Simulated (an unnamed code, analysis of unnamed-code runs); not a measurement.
# V_K centre in CaF2: hyperfine coupling, PBE

Aim: the hyperfine coupling of the V_K centre in CaF2, to be set beside the measurement. Set-up: PBE, 96-site cell, PBE lattice, 520 eV, k: the single point 1/4 1/4 1/4 then 2x2x2 shifted 0.5 0.5 0.5. The model is a cell of 96 host atoms. The isotropic coupling follows from the spin density at the nucleus, the nuclear g-factor and the total spin. This set-up takes another basis size than the usual one.

**The experiment.** 19F of the F2- molecule, contact part, printed as 267 G: 748.3 MHz, by EPR (spin resonance) (quoted in “Geometry and charge distribution of H centres in the fluorite structure”, 1981, S Parker, K S Song, C R A Catlow and A M Stoneham, quoting earlier work (1974)).

Main program and level: unnamed code; plane-wave PAW DFT, PBE; relaxation of all atoms of a defect supercell.

## (1) Starting point

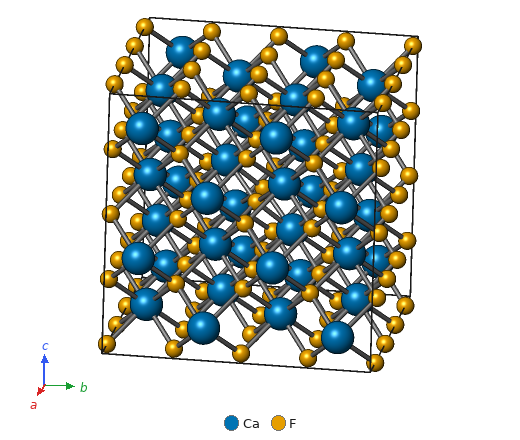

Start, viewed slightly off an axis; calcium blue, fluorine orange. Some periodic images of atoms are drawn too.

The cell holds 96 atoms: 32 Ca and 64 F. Its edges and angles: a = 11.021 Å, b = 11.021 Å, c = 11.021 Å, α = 90.0°, β = 90.0°, γ = 90.0°. It derives from CaF2 (space group Fm-3m). Nearest the centre at fractional (0.250, 0.375, 0.375): F6 at 0.99 Å, F12 at 0.99 Å, Ca16 at 1.95 Å, Ca27 at 1.95 Å, F9 at 3.08 Å, F10 at 3.08 Å, F8 at 3.08 Å, F7 at 3.08 Å. The cell carries charge +1.

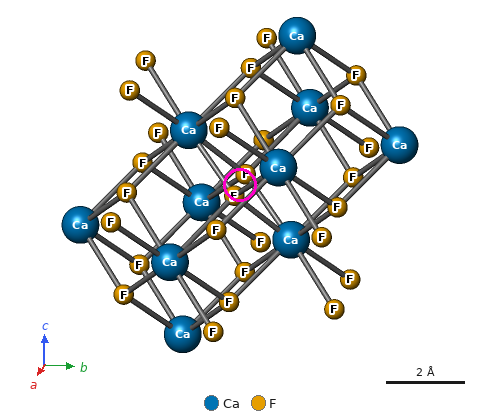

The atoms within 5 Å of the centre. A ring marks the centre wherever it is empty.

The host's primitive cell comes from a first run (plane-wave PAW DFT, PBE; relaxation of the host's cell and atoms): vectors of 3.897, 3.897 and 3.897 Å. That is 13.95 Å³ an atom, 2.7 % over the diffraction cell's volume. The supercell is built on it.

## (2) Relaxation, charge +1

Every later number rests on the structure around the defect, so the atoms are relaxed at the host's lattice first.

File relax/input.yaml:

```yaml
relax:
  f_tol: 0.02
  max_steps: 80
  escape_saddle: false
crystal:
  lattice:
    - [11.0214041, 0.0, 0.0]
    - [0.0, 11.0214041, 0.0]
    - [0.0, 0.0, 11.0214041]
  atoms:
    - { symbol: Ca, position: [0.0, 0.0, 0.0] }
    - { symbol: Ca, position: [0.0, 0.25, 0.25] }
    - { symbol: Ca, position: [0.25, 0.0, 0.25] }
    - { symbol: Ca, position: [0.25, 0.25, 0.0] }
    - { symbol: F, position: [0.125, 0.125, 0.125] }
    - { symbol: F, position: [0.160431057, 0.375, 0.375] }
    - { symbol: F, position: [0.375, 0.125, 0.375] }
    - { symbol: F, position: [0.375, 0.375, 0.125] }
    - { symbol: F, position: [0.125, 0.125, 0.375] }
    - { symbol: F, position: [0.125, 0.375, 0.125] }
    - { symbol: F, position: [0.375, 0.125, 0.125] }
    - { symbol: F, position: [0.339568943, 0.375, 0.375] }
[... 1 atom line left out ...]
    - { symbol: Ca, position: [0.0, 0.25, 0.75] }
[... 1 atom line left out ...]
    - { symbol: Ca, position: [0.25, 0.25, 0.5] }
    - { symbol: F, position: [0.125, 0.125, 0.625] }
[... 2 atom lines left out ...]
    - { symbol: F, position: [0.375, 0.375, 0.625] }
[... 1 atom line left out ...]
    - { symbol: F, position: [0.125, 0.375, 0.625] }
    - { symbol: F, position: [0.375, 0.125, 0.625] }
[... 1 atom line left out ...]
    - { symbol: Ca, position: [0.0, 0.5, 0.0] }
    - { symbol: Ca, position: [0.0, 0.75, 0.25] }
    - { symbol: Ca, position: [0.25, 0.5, 0.25] }
[... 1 atom line left out ...]
    - { symbol: F, position: [0.125, 0.625, 0.125] }
[... 1 atom line left out ...]
    - { symbol: F, position: [0.375, 0.625, 0.375] }
[... 1 atom line left out ...]
    - { symbol: F, position: [0.125, 0.625, 0.375] }
[... 1 atom line left out ...]
    - { symbol: F, position: [0.375, 0.625, 0.125] }
[... 1 atom line left out ...]
    - { symbol: Ca, position: [0.0, 0.5, 0.5] }
[... 1 atom line left out ...]
    - { symbol: Ca, position: [0.25, 0.5, 0.75] }
    - { symbol: Ca, position: [0.25, 0.75, 0.5] }
    - { symbol: F, position: [0.125, 0.625, 0.625] }
[... 5 atom lines left out ...]
    - { symbol: F, position: [0.375, 0.625, 0.625] }
[... 2 atom lines left out ...]
    - { symbol: Ca, position: [0.5, 0.25, 0.25] }
[... 3 atom lines left out ...]
    - { symbol: F, position: [0.625, 0.375, 0.375] }
    - { symbol: F, position: [0.875, 0.125, 0.375] }
    - { symbol: F, position: [0.875, 0.375, 0.125] }
    - { symbol: F, position: [0.625, 0.125, 0.375] }
    - { symbol: F, position: [0.625, 0.375, 0.125] }
[... 1 atom line left out ...]
    - { symbol: F, position: [0.875, 0.375, 0.375] }
    - { symbol: Ca, position: [0.5, 0.0, 0.5] }
    - { symbol: Ca, position: [0.5, 0.25, 0.75] }
[... 5 atom lines left out ...]
    - { symbol: F, position: [0.875, 0.375, 0.625] }
[... 1 atom line left out ...]
    - { symbol: F, position: [0.625, 0.375, 0.625] }
[... 2 atom lines left out ...]
    - { symbol: Ca, position: [0.5, 0.5, 0.0] }
    - { symbol: Ca, position: [0.5, 0.75, 0.25] }
[... 4 atom lines left out ...]
    - { symbol: F, position: [0.875, 0.625, 0.375] }
[... 1 atom line left out ...]
    - { symbol: F, position: [0.625, 0.625, 0.375] }
[... 3 atom lines left out ...]
    - { symbol: Ca, position: [0.5, 0.5, 0.5] }
[... 10 atom lines left out ...]
    - { symbol: F, position: [0.875, 0.875, 0.875] }
total_charge: 1
basis:
  ecutwfc: 520
  xc_grid: 2
hamiltonian:
  xc: pbe
kpoints:
  mp_grid: { grid: [1, 1, 1], shift: [0.25, 0.25, 0.25] }
magnetization:
  spin_polarized: true
  initial_magnetization: 1
  spin_locking: { lock_magnetization: hard }
scf:
  occupations: { method: fermi_dirac, width: 0.01 }
  max_iter: 120
output:
  forces: true
checkpoint:
  write: "../relax.run"
  compress: false
  write_wavefunctions: true
  write_every: 100000
```

The run is started by

```bash
> dft run input.yaml --threads 2 --pin off --max-ram 4710MiB --backend cpu --events-out ev --progress --plain --runs-dir out
```

Numbers of over 12 decimals in the logs are rounded to 6 here.

Log:

```text
[... repeated set-up lines and file paths are left out, and long positions are rounded to six places ...]
Engine: dft, x86_64-unknown-linux-gnu
Pseudopotentials: kind: paw
Pseudopotential: Ca, paw, valence charge 10, recommended cutoff 420 eV (normal), Ca.paw
Pseudopotential: F, paw, valence charge 7, recommended cutoff 420 eV (normal), F.paw
Functional definition: PBE
  parameter kappa = 0.804
  parameter beta = 0.066725
  exchange = pbe_x(kappa = kappa, mu = beta*pi^2/3)
  correlation = pbe_c(beta = beta)
Crystal: 96 atoms, lattice volume = 1338.785 Å³
Basis set: ecut = 520 eV, 36041 PW (Γ), exchange–correlation on 180×180×180 points (8 copies of the dense FFT grid, shifted against one another)
Bands: 480, of which v1, the nominal top of the filled ones, is band 384 counted from 1 (383 counted from 0)
Symmetry: 4 space group operations
k-points: 1
Non-local potential: Ca, projectors of the file, l = 0: 3, l = 1: 2, l = 2: 2
Non-local potential: F, projectors of the file, l = 0: 2, l = 1: 2, l = 2: 1
PAW form: soft (Blöchl's): semilocal exchange-correlation on the pseudo side does not see the compensation charge
PAW one-centre angular grid: Ca, 110 points (default); XC on 64 Gauss nodes
PAW one-centre angular grid: F, 110 points (default); XC on 64 Gauss nodes
Initial density: superposition of atomic densities (chi_scale 0.1, normalization cell, long waves kept (reshape's long-wave potential 0.07 eV rms))
Starting moments: Σ|m| = 1 μB on 96 of 96 sites
Initial wavefunctions: pseudopotential atomic-orbital guess
Functional: x = pbe(κ = 0.804, μ = 0.219515), c = pbe(β = 0.066725)
iter 1 solved again at ethr=4.19e-2 eV; its pass at ethr=1.00e-1 eV (dr2=3.22e2 eV) is discarded
SCF iter   1: F=—  HF=-110173.263012 eV  |F-HF|=—  |Δ(HF+E_count)|=         —  Δρ=7.93e-2 (↑7.67e-2 ↓7.93e-2)  dr2=3.24e2  dr2_m=7.71e-1  M=1.000 μB ∫|m|=1.100 μB  β_m=0.30  ethr=4.19e-2  ⟨swp⟩=2.0  Hψ=5508  notcnv=0
preconditioner: auto → Resta (q_TF=auto, 2.486 Å⁻¹)  ε∞=4.0  [insulator: Δε(μ)=0.849 eV  Ē_g=15.499 eV  σ=0.010 eV  W_gap=1.00  n_scr=364 (ndim 8)  ℏωp=26.9 eV  f_vac=0.000  D(μ)=0.00/eV (n_scr^D=0)  ε∞_Penn≈4.0]
spin=Collinear: Resta preconditioning applied to the charge; magnetization (m = ρ↑ − ρ↓) channel mixes plain (no charge-response kernel on spin).
SCF iter   2: F=—  HF=-110090.041717 eV  |F-HF|=—  |Δ(HF+E_count)|=    8.32e1  Δρ=3.52e-2 (↑3.37e-2 ↓3.52e-2)  dr2=9.06e1  dr2_m=3.64e-1  M=1.000 μB ∫|m|=1.214 μB  β_m=0.43  ethr=4.19e-2  ⟨swp⟩=4.0  Hψ=1977  notcnv=0
SCF iter   3: F=—  HF=-110079.461572 eV  |F-HF|=—  |Δ(HF+E_count)|=    1.06e1  Δρ=2.13e-2 (↑1.86e-2 ↓2.13e-2)  dr2=1.78e1  dr2_m=3.57e-1  M=1.000 μB ∫|m|=1.141 μB  β_m=0.71  ethr=1.18e-2  ⟨swp⟩=6.0  Hψ=3241  notcnv=0
SCF iter   4: F=—  HF=-110078.670404 eV  |F-HF|=—  |Δ(HF+E_count)|=   7.91e-1  Δρ=2.50e-2 (↑9.52e-3 ↓2.50e-2)  dr2=1.33e1  dr2_m=1.38e0  M=1.000 μB ∫|m|=1.219 μB  β_m=0.62  ethr=2.32e-3  ⟨swp⟩=14.0  Hψ=3358  notcnv=0  defer=8
SCF iter   5: F=—  HF=-110076.598529 eV  |F-HF|=—  |Δ(HF+E_count)|=    2.07e0  Δρ=1.02e-2 (↑8.61e-3 ↓1.02e-2)  dr2=4.03e0  dr2_m=4.86e-2  M=1.000 μB ∫|m|=1.097 μB  β_m=0.55  ethr=1.74e-3  ⟨swp⟩=7.0  Hψ=2122  notcnv=0
SCF iter   6: F=—  HF=-110076.437484 eV  |F-HF|=—  |Δ(HF+E_count)|=   1.61e-1  Δρ=1.55e-2 (↑3.51e-3 ↓1.55e-2)  dr2=4.14e0  dr2_m=7.35e-1  M=1.000 μB ∫|m|=1.169 μB  β_m=0.55  ethr=5.26e-4  ⟨swp⟩=6.5  Hψ=2534  notcnv=0
SCF iter   7: F=—  HF=-110076.078400 eV  |F-HF|=—  |Δ(HF+E_count)|=   3.59e-1  Δρ=1.04e-2 (↑1.83e-3 ↓1.04e-2)  dr2=2.06e0  dr2_m=3.31e-1  M=1.000 μB ∫|m|=1.170 μB  β_m=0.68  ethr=5.26e-4  ⟨swp⟩=9.5  Hψ=2245  notcnv=0
SCF iter   8: F=—  HF=-110076.371578 eV  |F-HF|=—  |Δ(HF+E_count)|=   2.93e-1  Δρ=1.22e-2 (↑8.26e-4 ↓1.22e-2)  dr2=2.49e0  dr2_m=4.64e-1  M=1.000 μB ∫|m|=1.167 μB  β_m=0.68  ethr=2.69e-4  ⟨swp⟩=13.0  Hψ=2753  notcnv=0  defer=1
SCF iter   9: F=—  HF=-110076.306934 eV  |F-HF|=—  |Δ(HF+E_count)|=   6.46e-2  Δρ=1.10e-2 (↑6.06e-4 ↓1.10e-2)  dr2=2.05e0  dr2_m=3.76e-1  M=1.000 μB ∫|m|=1.152 μB  β_m=0.84  ethr=2.69e-4  ⟨swp⟩=10.0  Hψ=1940  notcnv=0
SCF iter  10: F=—  HF=-110076.223851 eV  |F-HF|=—  |Δ(HF+E_count)|=   8.31e-2  Δρ=1.01e-2 (↑3.92e-4 ↓1.01e-2)  dr2=1.84e0  dr2_m=3.09e-1  M=1.000 μB ∫|m|=1.136 μB  β_m=0.74  ethr=2.68e-4  ⟨swp⟩=3.5  Hψ=1929  notcnv=0
SCF iter  11: F=—  HF=-110076.096966 eV  |F-HF|=—  |Δ(HF+E_count)|=   1.27e-1  Δρ=6.78e-3 (↑2.96e-4 ↓6.78e-3)  dr2=8.03e-1  dr2_m=1.39e-1  M=1.000 μB ∫|m|=1.093 μB  β_m=0.68  ethr=2.39e-4  ⟨swp⟩=8.0  Hψ=2008  notcnv=0
SCF iter  12: F=—  HF=-110076.150837 eV  |F-HF|=—  |Δ(HF+E_count)|=   5.39e-2  Δρ=9.80e-3 (↑2.10e-4 ↓9.80e-3)  dr2=1.67e0  dr2_m=2.94e-1  M=1.000 μB ∫|m|=1.126 μB  β_m=0.57  ethr=1.05e-4  ⟨swp⟩=8.5  Hψ=2318  notcnv=0  defer=2
SCF iter  13: F=—  HF=-110076.090014 eV  |F-HF|=—  |Δ(HF+E_count)|=   6.08e-2  Δρ=3.40e-3 (↑1.29e-4 ↓3.40e-3)  dr2=1.83e-1  dr2_m=3.66e-2  M=1.000 μB ∫|m|=1.077 μB  β_m=0.45  ethr=1.05e-4  ⟨swp⟩=3.5  Hψ=1928  notcnv=0
SCF iter  14: F=—  HF=-110076.093683 eV  |F-HF|=—  |Δ(HF+E_count)|=   3.67e-3  Δρ=4.96e-3 (↑6.89e-5 ↓4.96e-3)  dr2=4.38e-1  dr2_m=7.59e-2  M=1.000 μB ∫|m|=1.085 μB  β_m=0.39  ethr=2.38e-5  ⟨swp⟩=4.5  Hψ=1985  notcnv=0  defer=1  recentre
[...]
SCF iter  24: F=—  HF=-110076.089269 eV  |F-HF|=—  |Δ(HF+E_count)|=   2.98e-7  Δρ=5.85e-6 (↑1.75e-6 ↓5.85e-6)  dr2=7.26e-7  dr2_m=1.09e-7  M=1.000 μB ∫|m|=1.073 μB  β_m=0.57  ethr=7.66e-11  ⟨swp⟩=7.0  Hψ=2668  notcnv=0  defer=4
SCF iter  25: F=—  HF=-110076.089269 eV  |F-HF|=—  |Δ(HF+E_count)|=   4.37e-9  Δρ=1.16e-5 (↑6.25e-7 ↓1.16e-5)  dr2=2.23e-6  dr2_m=4.19e-7  M=1.000 μB ∫|m|=1.073 μB  β_m=0.56  ethr=7.66e-11  ⟨swp⟩=3.0  Hψ=1750  notcnv=0  defer=3  recentre
SCF iter  26: F=-110076.089268 eV  HF=-110076.089269 eV  |F-HF|=1.33e-7  |Δ(HF+E_count)|=   1.01e-8  Δρ=2.90e-6 (↑2.17e-7 ↓2.90e-6)  dr2=1.52e-7  dr2_m=2.39e-8  M=1.000 μB ∫|m|=1.074 μB  ethr=7.66e-11  ⟨swp⟩=3.0  Hψ=1734  notcnv=0  defer=3
SCF 1 converged in 26 iterations: F = -110076.089268 eV  dr2 = 1.52e-7
  greatest PAW one-centre occupation: 0.995 electrons in one spin orbital (limit 2), on the Ca atom at site 26 (counted from 0), in its partial waves of l = 0
relax step   1: F+E_penalty+E_count = -110076.08926837 eV  Δ(F+E_penalty+E_count) = +0.000e0 eV  max|allowed force component| = 3.270e0 eV/Å  Δτ_max = 0.0000 Å  (26 SCF iters, dr2 threshold 1.00e-5 eV, accepted)
[...]
relax step   2: F+E_penalty+E_count = -110076.78877693 eV  Δ(F+E_penalty+E_count) = -6.995e-1 eV  max|allowed force component| = 9.917e-1 eV/Å  Δτ_max = 0.1252 Å  (14 SCF iters, dr2 threshold 1.00e-4 eV, accepted)
relax step   3: F+E_penalty+E_count = -110077.15231339 eV  Δ(F+E_penalty+E_count) = -3.635e-1 eV  max|allowed force component| = 3.224e-1 eV/Å  Δτ_max = 0.2000 Å  (12 SCF iters, dr2 threshold 6.15e-5 eV, accepted)
relax step   4: F+E_penalty+E_count = -110077.19429804 eV  Δ(F+E_penalty+E_count) = -4.198e-2 eV  max|allowed force component| = 5.187e-3 eV/Å  Δτ_max = 0.0640 Å  (8 SCF iters, dr2 threshold 9.56e-6 eV, accepted)
[...]
relax step   5: F+E_penalty+E_count = -110077.19430188 eV  Δ(F+E_penalty+E_count) = -3.835e-6 eV  max|allowed force component| = 5.335e-3 eV/Å  Δτ_max = 0.0000 Å  (5 SCF iters, accepted)
NSCF: frozen V_eff on 1 k-points
the band table was solved once a step of the walk had ended and its energy, with any forces and stress, was formed, with the checks that follow a solve (3513 applications of the Hamiltonian). They found nothing against the state; [...]
SCF converged after 5 iterations
Magnetization: 1.0000 μB (384.0000 up, 383.0000 down)
Absolute magnetization: 1.0742 μB (∫|ρ↑−ρ↓|, with the PAW one-centre terms)
Spin contamination: 0.0001 ħ² per cell (⟨S²⟩ above its minimum at these occupations)
Per-site moments (μB) at R_I (Å): [(-0.000356487, 0.984034), (-0.000357822, 0.983769), (-0.000355151, 0.983980), [... 93 left out ...]
Free energy (F): -110077.194302 eV
Harris-Foulkes:  -110077.194302 eV  (|F-HF|=2.01e-8)
Internal energy: -110077.174781 eV  (E = F + TS)
E sigma→0 (E₀):  -110077.184541 eV
Entropy (-TS):   -0.019521 eV (-0.203 meV/atom)
Fermi energy:    2.941376 (↑ 6.771145, ↓ 2.941376) eV
--- Per-component energies (eV) ---
  E_band       = -6191.696960
  E_kinetic    = 22147.083777
  E_local      = -57906.750803  (includes V_loc(G=0)·N_el)
  E_nonlocal   = 6730.959506
  E_hartree    = 20609.098677
  E_xc         = -9548.224092
  E_vxc        = -12086.904711  (∫ρ·V_xc dr)
  E_paw        = -40302.840070  (= ΣΔE_a)
  E_vpaw       = -6294.330742  (= ΣTr[D̂ρ^β])
  E_aug_tail   = 0.049456  (compensation charges beyond the density's cutoff)
  E_ewald      = -51806.551229
  E_smearing   = -0.019521  (= −TS)
  E_closure    = -0.000000  (closes the sum)
  E_deformation_potential = 14.675758  (in the stress; not in F)
  Σ components = -110077.194302   (vs F -110077.194302, Δ=0.00e0)
--- Forces (eV/Å), atoms counted from 1 ---
  atom   1  Ca     0.00086189    -0.00018968    -0.00018968
  atom   2  Ca    -0.00247609     0.00137178     0.00137178
  [... 3 atoms left out ...]
  atom   6  F     -0.00533545     0.00093023     0.00093023
  [... 2 atoms left out ...]
  atom   9  F     -0.00235268    -0.00264835     0.00097513
  atom  10  F     -0.00235268     0.00097513    -0.00264835
  [... 1 atom left out ...]
  atom  12  F      0.00533545    -0.00093023    -0.00093023
  [... 3 atoms left out ...]
  atom  16  Ca     0.00000000     0.00000606    -0.00000606
  [... 3 atoms left out ...]
  atom  20  F      0.00235268    -0.00097513     0.00264835
  [... 1 atom left out ...]
  atom  22  F     -0.00219528    -0.00019903     0.00126976
  [... 4 atoms left out ...]
  atom  27  Ca     0.00000000    -0.00000606     0.00000606
  [... 3 atoms left out ...]
  atom  31  F      0.00235268     0.00264835    -0.00097513
  [... 1 atom left out ...]
  atom  33  F     -0.00219528     0.00126976    -0.00019903
  [... 63 atoms left out ...]
  max |Σ_I F_I| component: 6.02e-18 eV/Å
--- Band table (eV) ---
  k-point 0 ↑: bands = ["-33.0677", "-33.0583", "-33.0581", "-33.0581", [... 472 left out ...] "12.9166", "12.9931", "12.9932", "12.9934"]
  k-point 0 ↓: bands = ["-33.0681", "-33.0588", "-33.0586", "-33.0586", [... 472 left out ...] "12.9162", "12.9955", "12.9956", "12.9958"]
--- Relaxed structure (5 steps of the walk, 5 accepted, 0 SCFs on fresh bases) ---
  F+E_penalty+E_count = -110077.19430188 eV   max|allowed force component| = 5.335e-3 eV/Å
  atoms:
    - { symbol: Ca, position: [4.372178116967853e-6, -1.1394721310171402e-5, -1.1394721310171638e-5] }
    - { symbol: Ca, position: [8.05130507146396e-5, 0.249986, 0.249986] }
    [... 3 atoms left out ...]
    - { symbol: F, position: [0.125117, 0.375006, 0.375006] }
    [... 2 atoms left out ...]
    - { symbol: F, position: [0.125040, 0.125042, 0.374985] }
    - { symbol: F, position: [0.125040, 0.374985, 0.125042] }
    [... 1 atom left out ...]
    - { symbol: F, position: [0.374883, 0.374994, 0.374994] }
    [... 3 atoms left out ...]
    - { symbol: Ca, position: [0.25, 0.250003, 0.499997] }
    [... 3 atoms left out ...]
    - { symbol: F, position: [0.374960, 0.375015, 0.624958] }
    [... 1 atom left out ...]
    - { symbol: F, position: [0.125039, 0.374968, 0.624973] }
    [... 4 atoms left out ...]
    - { symbol: Ca, position: [0.25, 0.499997, 0.250003] }
    [... 3 atoms left out ...]
    - { symbol: F, position: [0.374960, 0.624958, 0.375015] }
    [... 1 atom left out ...]
    - { symbol: F, position: [0.125039, 0.624973, 0.374968] }
    [... 63 atoms left out ...]
```

Wall time 14 min (2 threads of Intel Xeon Platinum 8375C at 2.90GHz (Ice Lake), shared host); peak memory 4.5 GiB; 27 min of CPU time.

(Continued in part 2 of 2.)

[Logs are printed without paths, hosts, clocks, repeated set-up lines and the standing remarks that a program may print on its own settings, such as how far it seeks lower states.]

[Hosts, paths, dates, database ids (printed as entryN), source tags and the programs' standing remarks are cut or masked in the printed files.]

[For some hosts the program warned that the k-mesh of the response run may be too coarse for force constants and the static dielectric constant; such warnings are not shown here.]
